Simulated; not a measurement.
# CaNi2 (Fd-3m): from the first guess to the electronic structure, part 2 of 2

Aim: bring CaNi2 (Fd-3m) to zero pressure, then compute its bands, density of states and charges.

DFT PBE, scalar-relativistic, plane waves, PAW. Spin polarisation is switched off on purpose; where the compound carries moments, volume, stiffness and gap are then not the real material's.

**6. A single point with the electronic structure**

Input file input.yaml:

```yaml
crystal:
  lattice:
    - [0.0, 3.5981808754, 3.5981808754]
    - [3.5981808754, 0.0, 3.5981808754]
    - [3.5981808754, 3.5981808754, 0.0]
  atoms:
    - { symbol: Ca, position: [0.0, 0.0, 0.0] }
    - { symbol: Ca, position: [0.25, 0.25, 0.25] }
    - { symbol: Ni, position: [0.625, 0.625, 0.625] }
    - { symbol: Ni, position: [0.125, 0.625, 0.625] }
    - { symbol: Ni, position: [0.625, 0.125, 0.625] }
    - { symbol: Ni, position: [0.625, 0.625, 0.125] }
basis:
  ecutwfc: 420
  ecutrho_ratio: 4
kpoints:
  mp_grid: { grid: [10, 10, 10] }
  band_path:
    path:
      - [[0.0, 0.0, 0.0], [0.5, 0.0, 0.5], [0.625, 0.25, 0.625]]
      - [[0.375, 0.375, 0.75], [0.0, 0.0, 0.0], [0.5, 0.5, 0.5], [0.5, 0.25, 0.75], [0.5, 0.0, 0.5]]
    npoints: 14
hamiltonian:
  xc: pbe
scf:
  occupations: { method: gaussian, width: 0.05 }
  n_extra_bands: 31
output:
  forces: true
  stress: true
  eigenvalues: true
  populations: true
  dos: { projected: true, de: 0.02, nscf_kmesh: { grid: [15, 15, 15] } }
  bader: true
```

On the command line:

```sh
dft run input.yaml --threads 2 --pin off --max-ram 5120MiB --backend cpu --events-out ev --progress --plain --runs-dir out
```

Output:

```text
Warning: RAYON_NUM_THREADS=2 ignored (pool sized by the plan → 2); use --threads N
scf.n_extra_bands = 31 over 46 filled bands (N_el = 92.0): the run solves 77 bands
Engine: dft, aarch64-unknown-linux-gnu
Pseudopotentials: kind: paw
Pseudopotential: Ca, paw, valence charge 10, recommended cutoff 420 eV (normal), Ca.paw
Pseudopotential: Ni, paw, valence charge 18, recommended cutoff 420 eV (normal), Ni.paw
Functional definition: PBE
  parameter kappa = 0.804
  parameter beta = 0.06672455060314922
  exchange = pbe_x(kappa = kappa, mu = beta*pi^2/3)
  correlation = pbe_c(beta = beta)
Crystal: 6 atoms, lattice volume = 93.171 Å³
Basis set: ecut = 420 eV, 1837 PW (Γ), exchange–correlation on 72×72×72 points (8 copies of the dense FFT grid, shifted against one another)
Bands: 77, of which v1, the nominal top of the filled ones, is band 46 counted from 1 (45 counted from 0)
Symmetry: 48 space group operations
Space group: Fd-3m (ITA 227), of the structure as read, at distance tolerance 4.5e-5 Å
k-points: 47 of 1000
Non-local potential: Ca, projectors of the file, l = 0: 3, l = 1: 2, l = 2: 2
Non-local potential: Ni, projectors of the file, l = 0: 3, l = 1: 2, l = 2: 3, l = 3: 1
PAW form: soft (Blöchl's): semilocal exchange-correlation on the pseudo side does not see the compensation charge
PAW one-centre angular grid: Ca, 110 points (default); XC on 64 Gauss nodes
PAW one-centre angular grid: Ni, 590 points (default); XC on 64 Gauss nodes
Initial density: superposition of atomic densities (neutral atoms: chi_scale 0, normalization atom), corrected by the library's trained network
Initial wavefunctions: pseudopotential atomic-orbital guess
Functional: x = pbe(κ = 0.804, μ = 0.2195149727645171), c = pbe(β = 0.06672455060314922)
SCF iter   1: F=—  HF=-26993.752895 eV  |F-HF|=—  |Δ(HF+E_count)|=         —  Δρ=5.63e-3  dr2=3.92e-3  ethr=1.77e-3  ⟨swp⟩=6.2  Hψ=16990  notcnv=0  defer=681
preconditioner: auto → Kerker (q_TF=auto, 2.723 Å⁻¹)  [metal: Δε(μ)=0.037 eV  Ē_g=15.039 eV  σ=0.050 eV  W_gap=0.36  n_scr=26 (ndim 8)  ℏωp=28.8 eV  f_vac=0.000  D(μ)=7.10/eV (n_scr^D=64)]
SCF iter   2: F=—  HF=-26993.752575 eV  |F-HF|=—  |Δ(HF+E_count)|=   3.20e-4  Δρ=2.86e-3  dr2=1.29e-3  ethr=4.26e-6  ⟨swp⟩=2.0  Hψ=5455  notcnv=0  defer=960
SCF iter   3: F=—  HF=-26993.752356 eV  |F-HF|=—  |Δ(HF+E_count)|=   2.19e-4  Δρ=7.24e-4  dr2=2.52e-4  ethr=1.41e-6  ⟨swp⟩=2.1  Hψ=3014  notcnv=0  defer=960
SCF iter   4: F=—  HF=-26993.752341 eV  |F-HF|=—  |Δ(HF+E_count)|=   1.50e-5  Δρ=2.19e-4  dr2=3.64e-5  ethr=2.73e-7  ⟨swp⟩=1.1  Hψ=2581  notcnv=0  defer=960
SCF iter   5: F=—  HF=-26993.752341 eV  |F-HF|=—  |Δ(HF+E_count)|=   4.27e-7  Δρ=7.47e-5  dr2=5.93e-6  ethr=3.95e-8  ⟨swp⟩=1.0  Hψ=2523  notcnv=0  defer=960
SCF iter   6: F=—  HF=-26993.752341 eV  |F-HF|=—  |Δ(HF+E_count)|=   4.70e-7  Δρ=1.02e-5  dr2=2.19e-7  ethr=6.44e-9  ⟨swp⟩=1.1  Hψ=2553  notcnv=0  defer=960
SCF iter   7: F=-26993.752341 eV  HF=-26993.752341 eV  |F-HF|=4.31e-9  |Δ(HF+E_count)|=   3.77e-8  Δρ=3.68e-6  dr2=6.10e-9  ethr=1.09e-10  ⟨swp⟩=11.2  Hψ=19680  notcnv=0
SCF 1 converged in 7 iterations: F = -26993.752341 eV  dr2 = 6.10e-9
NSCF: frozen V_eff on 86 k-points
NSCF: frozen V_eff on 120 k-points
SCF converged after 7 iterations
Free energy (F): -26993.752341 eV
Harris-Foulkes:  -26993.752341 eV  (|F-HF|=4.31e-9)
Internal energy: -26993.743574 eV  (E = F + TS)
E sigma→0 (E₀):  -26993.747957 eV
Entropy (-TS):   -0.008767 eV (-1.461 meV/atom)
Fermi energy:    13.137521 eV
--- Per-component energies (eV) ---
  E_band       = -1626.422714
  E_kinetic    = 1696.156605
  E_local      = -18662.591446  (includes V_loc(G=0)·N_el)
  E_nonlocal   = 2677.931953
  E_hartree    = 7846.019359
  E_xc         = -614.178743
  E_vxc        = -780.310838  (∫ρ·V_xc dr)
  E_paw        = -8245.723420  (= ΣΔE_a)
  E_vpaw       = -2249.649450  (= ΣTr[D̂ρ^β])
  E_aug_tail   = 0.002012  (compensation charges beyond the density's cutoff)
  E_ewald      = -11691.359892
  E_smearing   = -0.008767  (= −TS)
  E_closure    = 0.000000  (closes the sum)
  Σ components = -26993.752341   (vs F -26993.752341, Δ=0.00e0)
--- Forces (eV/Å), atoms counted from 1 ---
  atom   1  Ca     0.00000000    -0.00000000    -0.00000000
  atom   2  Ca     0.00000000     0.00000000     0.00000000
  atom   3  Ni     0.00000000    -0.00000000    -0.00000000
  atom   4  Ni     0.00000000    -0.00000000     0.00000000
  atom   5  Ni     0.00000000    -0.00000000    -0.00000000
  atom   6  Ni     0.00000000     0.00000000     0.00000000
  max |Σ_I F_I| component: 1.39e-17 eV/Å
--- Stress (GPa, compression-positive) ---
       -0.001968      -0.000000       0.000000
       -0.000000      -0.001968      -0.000000
       -0.000000      -0.000000      -0.001968
  P = ⅓ Tr σ = -0.0020 GPa (-0.020 kbar)
--- Band table (eV; the first three rows and the last of 47) ---
  k-point 0: bands = ["-89.6154", "-89.5988", "-89.5988", "-89.5988", "-50.1877", "-50.0763", "-50.0763", "-50.0763", "-49.9788", "-49.9788", "-49.9588", "-49.9588", "-49.9588", "-49.9292", "-49.9292", "-49.9292", "-27.2010", "-27.0474", "-8.3968", "-8.3968", "-8.3968", "-8.0799", "-8.0799", "-8.0799", "6.2580", "9.8166", "10.1437", "10.1437", "10.1437", "10.9472", "10.9472", "10.9472", "10.9726", "10.9726", "12.3579", "12.3579", "12.3579", "12.4050", "12.4050", "12.4050", "12.4472", "12.4472", "13.2662", "13.2662", "13.2662", "13.6564", "13.6564", "13.7276", "13.7276", "13.7276", "13.9793", "15.8161", "15.8161", "15.8161", "19.2042", "19.2042", "20.5372", "20.5414", "20.5414", "20.5414", "21.4710", "21.4710", "21.4710", "22.4630", "22.4630", "22.4630", "23.8761", "23.8761", "25.3970", "27.4053", "27.4053", "27.4053", "30.7856", "30.7856", "30.7856", "32.5352", "32.5352"]
  k-point 1: bands = ["-89.6151", "-89.5991", "-89.5988", "-89.5988", "-50.1855", "-50.0774", "-50.0758", "-50.0758", "-49.9783", "-49.9783", "-49.9600", "-49.9588", "-49.9588", "-49.9302", "-49.9302", "-49.9292", "-27.1982", "-27.0502", "-8.4011", "-8.4011", "-8.3976", "-8.0812", "-8.0755", "-8.0755", "6.3565", "9.8457", "10.1491", "10.1602", "10.1602", "10.9116", "10.9648", "10.9648", "10.9898", "10.9898", "12.2751", "12.3184", "12.3184", "12.3449", "12.3449", "12.4020", "12.4303", "12.4303", "13.0226", "13.0226", "13.2662", "13.4163", "13.7993", "13.7993", "13.8359", "13.9655", "13.9655", "15.8100", "15.8100", "16.1531", "19.1604", "19.1604", "20.5648", "20.5905", "20.5905", "20.7948", "20.9621", "21.2379", "21.2379", "22.3490", "22.3490", "22.9565", "24.2805", "24.2805", "25.8028", "27.3275", "27.3275", "27.5155", "30.1428", "30.4887", "30.4887", "33.0567", "33.0567"]
  k-point 2: bands = ["-89.6143", "-89.5999", "-89.5988", "-89.5988", "-50.1791", "-50.0807", "-50.0744", "-50.0744", "-49.9768", "-49.9768", "-49.9632", "-49.9587", "-49.9587", "-49.9332", "-49.9332", "-49.9292", "-27.1902", "-27.0581", "-8.4118", "-8.4118", "-8.4011", "-8.0829", "-8.0646", "-8.0646", "6.6432", "9.8916", "10.1813", "10.2063", "10.2063", "10.8091", "10.9995", "10.9995", "11.0600", "11.0600", "12.0518", "12.1614", "12.1614", "12.1944", "12.1944", "12.3941", "12.4184", "12.4184", "12.5960", "12.7388", "12.7388", "13.2661", "13.8469", "14.1009", "14.1009", "14.3085", "14.3085", "15.7892", "15.7892", "16.6644", "19.0455", "19.0455", "19.8621", "20.6557", "20.6557", "20.7860", "20.7860", "20.8688", "21.8406", "22.3006", "22.3006", "23.5600", "25.0515", "25.0515", "26.8795", "26.8916", "26.8916", "27.8438", "28.7520", "30.4767", "30.4767", "33.2526", "33.2526"]
  k-point 46: bands = ["-89.6071", "-89.6071", "-89.5988", "-89.5988", "-50.1272", "-50.1272", "-50.0653", "-50.0653", "-49.9744", "-49.9744", "-49.9629", "-49.9629", "-49.9500", "-49.9500", "-49.9399", "-49.9399", "-27.1241", "-27.1241", "-8.4867", "-8.4867", "-8.2440", "-8.2440", "-7.9962", "-7.9962", "8.8965", "8.8965", "10.4303", "10.4303", "10.8990", "10.8990", "10.9649", "10.9649", "11.0562", "11.0562", "11.3914", "11.3914", "11.5764", "11.5764", "11.7784", "11.7784", "12.0852", "12.0852", "12.2488", "12.2488", "12.6347", "12.6347", "13.3426", "13.3426", "15.4641", "15.4641", "15.9438", "15.9438", "16.9082", "16.9082", "18.1049", "18.1049", "18.3895", "18.3895", "20.4244", "20.4244", "22.3665", "22.3665", "23.5660", "23.5660", "24.1307", "24.1307", "26.2109", "26.2109", "27.3837", "27.3837", "28.0888", "28.0888", "29.2177", "29.2177", "29.7880", "29.7880", "30.1959"]
--- Löwdin populations: 6 sites ---
  site symbol       q [e]
     0     Ca      8.7475
     1     Ca      8.7475
     2     Ni     18.1686
     3     Ni     18.1686
     4     Ni     18.1686
     5     Ni     18.1686
  spilling = 0.019896 (of n_electrons = 92.000000)
--- Bader charges: 6 sites ---
  site symbol  charge [e]  shift [e]
     0     Ca      1.2024     0.0000
     1     Ca      1.2023     0.0000
     2     Ni     -0.6012     0.0000
     3     Ni     -0.6012     0.0000
     4     Ni     -0.6012     0.0000
     5     Ni     -0.6012     0.0000
  estimated error of the sums over rays = 2.4e-4 e
```

It took 64 s on 2 threads of Arm Neoverse V1, shared host; peak memory 0.74 GiB.

Result: volume 15.528 Å³/atom, pressure 0.00 GPa, metallic.

From the band file, the three levels under and over the Fermi level at the path's corners (eV, zero at the Fermi level):

```
point             filled           empty
    Γ  -0.73 -0.69 -0.69  0.13 0.13 0.13
    X  -0.70 -0.66 -0.66  0.65 0.65 1.50
    U   -0.61 -0.47 0.00  0.98 1.47 2.47
    K   -0.61 -0.47 0.00  0.98 1.47 2.47
    L  -0.76 -0.61 -0.61  0.13 1.09 1.63
    W  -0.96 -0.48 -0.48  0.17 0.17 2.46
```

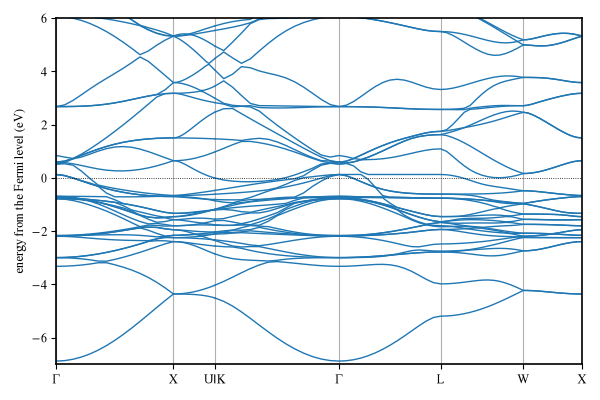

Bands along the path. Levels are joined in order of energy over 14 intervals a leg, so crossings can look like kinks. Deeper bands lie below the window.

The density of states, summed over windows 1 eV wide (Fermi level at zero):

```
from  to  total  Ni 3d  Ni 4s
  -7  -6   0.29   0.01   0.18
  -6  -5   0.96   0.06   0.70
  -5  -4   0.87   0.09   0.69
  -4  -3   2.13   0.77   1.03
  -3  -2  11.01   8.99   0.97
  -2  -1  16.45  14.60   0.68
  -1   0  11.98  11.27   0.26
   0   1   3.42   1.74   0.36
   1   2   3.94   0.98   0.57
   2   3   5.76   0.63   0.36
   3   4   2.49   0.19   0.03
   4   5   1.87   0.10   0.02
   5   6   4.50   0.12   0.03
```

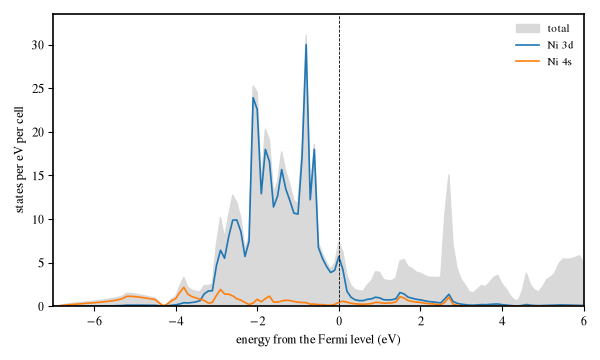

Total and projected density of states, in bins of 0.1 eV; the range shown is -7 to 6 eV.

The projection uses the shells of the potentials' files: it has no valence p orbitals on Ca, Ni, nor d on Ca, so such weight is missing from the shares.

**7. What came out**

What follows sums up all 2 parts. Changes of volume or cell count from the first structure of part 1.

```
                 quantity                                                                      value
              space group                                                            Fd-3m (No. 227)
        conventional cell  a = 7.196 Å, b = 7.196 Å, c = 7.196 Å, α = 90.00°, β = 90.00°, γ = 90.00°
                   volume                                                             15.528 Å³/atom
                 pressure                                                                   0.00 GPa
                      gap                                                               none (metal)
states at the Fermi level    about 4.6 (mean within 0.5 eV; 7.2 at the level itself) per eV per cell
            Bader charges                                                       Ca +1.20; Ni -0.60 e
```

What this shows: From the first run shown, the volume went from 15.07 to 15.53 Å³/atom (+3.0 %) in 3 runs, where the pressure is zero within 0.01 GPa. There is no gap at this level of theory; the largest share of the states at the Fermi level is Ni 3d (82 % of the projected weight). The Bader partition leaves Ca most positive, at +1.20 e. A measured lattice constant a of CaNi2 is 7.252 Å (powder; “Nearly itinerant ferromagnetism in CaNi2 and CaNi3”, 2012, arxiv:1204.6355); the calculated 7.196 Å misses it by -0.8 %. 2 values of this kind are on record (7.251 to 7.252 Å); this one was drawn at random, those with a stated uncertainty first. The calculation is for 0 K without zero-point motion. Spin polarisation wasn't allowed in this run.
